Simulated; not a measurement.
# Straining ZnSnN2 (Pna2_1): density functionals against G0W0, part 5 of 5

Does the cheap functional get the change of gap under strain right for ZnSnN2 (Pna2_1)?

A semilocal functional, HSE06 and G0W0, plane waves, PAW. Known limits of the many-body steps: not at the basis limit; screening runs away on this mesh; d shell near the gap, gap tends to lie low; no spin-orbit coupling; coarse k mesh.

So far. Step 19 (Biaxial in xy -2.0 %: HSE06): The gap stands +1.18 eV against PBE. Step 21 (Uniaxial along x -1.5 %: PBE): The gap is direct, at Γ. The pressure of 6 GPa says that this functional would expand the cell; it is kept.

### 22. Uniaxial along x -1.5 %: G0W0

This step: G0W0 on PBE, plane waves, PAW; PAW set soft_1.

input.yaml

```yaml
crystal:
  lattice:
    - [5.7664590035, 0.0, 0.0]
    - [0.0, 6.7374542, 0.0]
    - [0.0, 0.0, 5.48058331]
  atoms:
    - { symbol: Zn, position: [0.5826098662, 0.8746390824, 0.99980706] }
    - { symbol: Zn, position: [0.4173901338, 0.1253609176, 0.49980706] }
    - { symbol: Zn, position: [0.9173901338, 0.3746390824, 0.49980706] }
    - { symbol: Zn, position: [0.0826098662, 0.6253609176, 0.99980706] }
    - { symbol: Sn, position: [0.5883122222, 0.3756279075, 0.999910856] }
    - { symbol: Sn, position: [0.4116877778, 0.6243720925, 0.499910856] }
    - { symbol: Sn, position: [0.9116877778, 0.8756279075, 0.499910856] }
    - { symbol: Sn, position: [0.0883122222, 0.1243720925, 0.999910856] }
    - { symbol: "N", position: [0.5819389299, 0.3730493419, 0.3785190308] }
    - { symbol: "N", position: [0.4180610701, 0.6269506581, 0.8785190308] }
    - { symbol: "N", position: [0.9180610701, 0.8730493419, 0.8785190308] }
    - { symbol: "N", position: [0.0819389299, 0.1269506581, 0.3785190308] }
    - { symbol: "N", position: [0.5764396821, 0.8767996532, 0.3717640633] }
    - { symbol: "N", position: [0.4235603179, 0.1232003468, 0.8717640633] }
    - { symbol: "N", position: [0.9235603179, 0.3767996532, 0.8717640633] }
    - { symbol: "N", position: [0.0764396821, 0.6232003468, 0.3717640633] }
kpoints:
  mp_grid: { grid: [2, 2, 2] }
hamiltonian:
  xc: pbe
  pseudopotentials: { kind: paw, paw: { folder: soft_1 } }
scf:
  occupations: { method: fixed }
gw:
  n_empty_bands: 813
  ecut_chi: 140
  qp_bands: [v4, c4]
  qp_kpoints: band_edges
  screening: { model: contour_deformation }
```

Run with:

```bash
$ dft run input.yaml --threads 2 --pin off --max-ram 92160MiB --backend cuda --events-out ev --progress --plain --runs-dir out --devices 1 --max-vram 13GiB
```

Numbers of over 12 decimals in the logs are rounded to 6 here.

What it wrote:

```text
GPUs: using 1 of 1 available (devices: 1).
[...]
GPU FFT provider: cuFFT
GPU libraries: cuBLAS 13.8.2, cuFFT 12.4.0, cuSOLVER 12.3.4
Crystal: 16 atoms, lattice volume = 212.928 Å³
Basis set: ecut = 420 eV, 4175 PW (Γ)
Bands: 88, of which v1, the nominal top of the filled ones, is band 72 counted from 1 (71 counted from 0)
Symmetry: 4 space group operations
[...]
k-points: 8
[...]
0    76     14.2438    -9.6612    -4.5711   -14.3711  0.7527    14.3833    14.3825  root
[...]
7    73     13.7228   -11.0690    -4.5835   -15.9775  0.7335    14.0509    14.0478  root
     7    74     13.7228   -11.0690    -4.5835   -15.9775  0.7335    14.0509    14.0478  root
     7    75     13.7323   -11.2671    -4.6441   -16.2617  0.7329    14.0867    14.0827  root
     7    76     13.7323   -11.2671    -4.6441   -16.2617  0.7329    14.0867    14.0827  root
[key lines of the parts left out:]
SCF converged after 11 iterations
Free energy (F): -40443.896551 eV
Fermi energy:    10.087045 eV
```

Elapsed: 41 s, on 1 × NVIDIA H100 80GB HBM3 (shared by 6 runs) with 2 threads of AMD EPYC 7R13 (Zen 3), shared host; peak memory 2.6 GiB.

This step gave:

- bands summed: 885
- RPA ε∞ on this mesh (eigenvalues): 422.0, 806.9, 1175
- plane waves in the screening matrix: 809
- G0W0 gap on the mesh: 0.7246 eV
- k of the valence top: 0, 0, 0
- k of the conduction bottom: 0, 0, 0
- starting gap on the mesh: 0.1970 eV
- least direct G0W0 gap on the computed points: 0.7246 eV

The gap on the mesh goes from 0.20 eV to 0.72 eV, a correction of +0.53 eV. Between the two edge states, bare exchange in place of the xc potential would open the gap by 7.93 eV, and correlation takes back 7.40 eV.

### 23. Uniaxial along x -1.5 %: HSE06

This step: DFT, HSE06, plane waves, PAW; PAW set soft_1.

input.yaml, as its differences from that of step 22:

```diff
@@ -24,4 +24,15 @@
   mp_grid: { grid: [2, 2, 2] }
+  band_path:
+    path:
+      - [0.0, 0.0, 0.0]
+      - [0.5, 0.0, 0.0]
+      - [0.5, 0.5, 0.0]
+      - [0.0, 0.5, 0.0]
+      - [0.0, 0.0, 0.5]
+      - [0.5, 0.0, 0.5]
+      - [0.5, 0.5, 0.5]
+      - [0.0, 0.5, 0.5]
+    npoints: 1
 hamiltonian:
-  xc: pbe
+  xc: hse06
   pseudopotentials: { kind: paw, paw: { folder: soft_1 } }
@@ -29,7 +40,4 @@
   occupations: { method: fixed }
-gw:
-  n_empty_bands: 813
-  ecut_chi: 140
-  qp_bands: [v4, c4]
-  qp_kpoints: band_edges
-  screening: { model: contour_deformation }
+  n_extra_bands: 9
+output:
+  eigenvalues: true
```

What it wrote:

```text
[...]
GPUs: using 1 of 1 available (devices: 1).
[...]
GPU FFT provider: cuFFT
GPU libraries: cuBLAS 13.8.2, cuFFT 12.4.0, cuSOLVER 12.3.4
Crystal: 16 atoms, lattice volume = 212.928 Å³
Basis set: ecut = 420 eV, 4175 PW (Γ)
Bands: 81, of which v1, the nominal top of the filled ones, is band 72 counted from 1 (71 counted from 0)
Symmetry: 4 space group operations
[...]
k-points: 8
[...]
Fermi energy:    9.239708 eV
[...]
--- Band table (eV; the first three rows and the last of 8) ---
  k-point 0: bands = [... 68 lower, 8.3626, 9.1467, 9.2217, 9.2397, 10.6069, 13.4547, 14.2677, 14.6629, ... 5 higher]
  k-point 1: bands = [... 68 lower, 8.6976, 8.6976, 8.7485, 8.7485, 13.1094, 13.1094, 13.8222, 13.8222, ... 5 higher]
  k-point 2: bands = [... 68 lower, 8.6011, 8.6011, 8.7668, 8.7668, 12.7615, 12.7615, 14.9606, 14.9606, ... 5 higher]
  k-point 7: bands = [... 68 lower, 7.6705, 7.6705, 7.8840, 7.8840, 14.2085, 14.2085, 14.2505, 14.2505, ... 5 higher]
[key lines of the parts left out:]
Free energy (F): -40459.711457 eV
```

Wall time 54 s (1 × NVIDIA H100 80GB HBM3 (shared by 6 runs) with 2 threads); peak memory 1.4 GiB.

Numbers from this step:

- gap: 1.367 eV
- valence top at: Γ
- conduction bottom at: Γ
- least direct gap: 1.367 eV

The gap stands +1.16 eV against PBE.

### 24. Gaps under strain

Gaps in eV; G0W0 is the start's gap plus the shift on one mesh and one count of bands for all cells.

```csv
strain,PBE,G0W0@PBE,HSE06,"change, PBE","change, G0W0@PBE","change, HSE06"
unstrained,0.18,0.68,1.32,-,-,-
hydrostatic +0.5 %,0.14,0.63,1.27,−0.038,−0.053,−0.052
hydrostatic -0.5 %,0.22,0.73,1.37,+0.037,+0.050,+0.051
uniaxial along z +3.0 %,0.03,-,-,−0.154,-,-
biaxial in xy -2.0 %,0.22,0.75,1.39,+0.039,+0.067,+0.074
uniaxial along x -1.5 %,0.21,0.72,1.37,+0.026,+0.044,+0.047
```

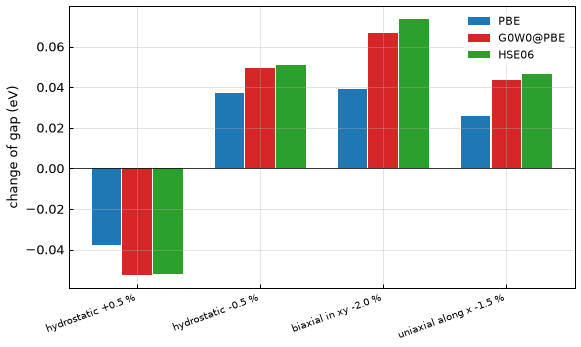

Change of the gap for each strain and level.

### 25. What came out

- unstrained: PBE 0.18, G0W0@PBE 0.68, HSE06 1.32 eV
- hydrostatic +0.5 %: PBE 0.14, G0W0@PBE 0.63, HSE06 1.27 eV
- hydrostatic -0.5 %: PBE 0.22, G0W0@PBE 0.73, HSE06 1.37 eV
- biaxial in xy -2.0 %: PBE 0.22, G0W0@PBE 0.75, HSE06 1.39 eV
- uniaxial along x -1.5 %: PBE 0.21, G0W0@PBE 0.72, HSE06 1.37 eV

**Reading.** Hydrostatic +0.5 %: the G0W0@PBE gap changes by −0.05 eV. Hydrostatic -0.5 %: the G0W0@PBE gap changes by +0.05 eV. Biaxial in xy -2.0 %: the G0W0@PBE gap changes by +0.07 eV. Uniaxial along x -1.5 %: the G0W0@PBE gap changes by +0.04 eV. The slope for hydrostatic strain is −0.102 eV for each per cent, between hydrostatic -0.5 % and hydrostatic +0.5 %. The slope for biaxial xy strain is −0.033 eV for each per cent, between biaxial in xy -2.0 % and unstrained. PBE misses the unstrained G0W0@PBE gap by −0.50 eV but its changes by 0.028 eV at most. HSE06 misses the unstrained G0W0@PBE gap by +0.64 eV but its changes by 0.007 eV at most. Levels are read on the mesh, at the zone's corners and at the band edges found on the unstrained path, so a valley that moves off them is missed. The count of screening plane waves jumps between cells, which leaves noise of a few hundredths of an eV in G0W0. The 2×2×2 mesh is coarse for this cell (its supercell is 11 Å along the shortest edge). The RPA ε∞ on it, from the PBE start, is 702.61, 1002.90 and 1671.83; such meshes misread the long-range screening, most where the gap is narrow. On this mesh the RPA ε∞ passes 90, more than nearly any semiconductor shows; a coarse mesh does this where one point with a narrow direct gap carries much weight. The screening is then too strong, and the G0W0 gap should not be taken as the material's. A d shell, filled or nearly so, lies near the gap. One-shot GW converges very slowly in bands there, not always from below, and on a semilocal start the gap tends to come out low; starts rich in exact exchange can overshoot instead. The many-body steps are scalar-relativistic: spin-orbit coupling is not in them.

[Paths, hosts, dates, memory and timing lines, banners, echoed tables and standing remarks are left out of the program output.]

[Logs are printed without paths, hosts, clocks, repeated set-up lines and the standing remarks that a program may print on its own settings, such as how far it seeks lower states.]

[Runs of the session that timed out or met a known fault of the program may be left out.]

[Cells called generated may have been cut or substituted from an entry of the Crystallography Open Database or the Materials Project.]

[Hosts, paths, dates, database ids (printed as entryN), source tags and the programs' standing remarks are cut or masked in the printed files.]
